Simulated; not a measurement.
# ε₂ of InSe by PBEsol, r²SCAN and LDA

InSe, trigonal, space group R3m (No. 160), with a = 4.000 Å and c = 25.320 Å. The same cell was run with PBEsol, r²SCAN and LDA on 10 × 10 × 10 k-points with the bands interpolated in between, for independent particles. The plot shows ε₂ for a field along the optic axis.

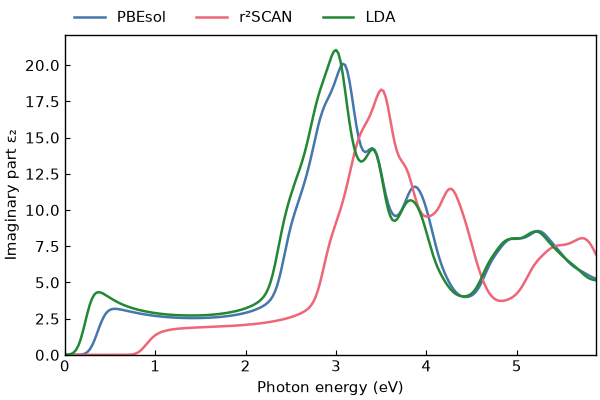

| functional | smallest vertical gap (eV) | ε∞, field along the optic axis |
| --- | --- | --- |
| PBEsol | 0.34 | 12.34 |
| r²SCAN | 0.87 | 8.98 |
| LDA | 0.22 | 14.52 |

r²SCAN opens the widest vertical gap, 0.87 eV, 0.65 eV more than LDA, and has the lowest ε∞. The attraction between electron and hole is left out; it would move strength to lower energies. Local fields are left out. All of these functionals as a rule give too small a gap. Spin–orbit coupling, sizeable for In, isn't included.

Unless a measurement is named, the values are calculated.

What the underlying runs cost (SCF, optical response and bands, InSe, 4 atoms, k-mesh 7×7×7, dense mesh 10×10×10), all on 4 threads of Arm Neoverse V1, shared host:

| level | cutoff | wall time |
| --- | --- | --- |
| PBEsol | 420 eV | 2.8 min |
| LDA | 420 eV | 2.7 min |
| r2SCAN | 500 eV | 4.1 min |
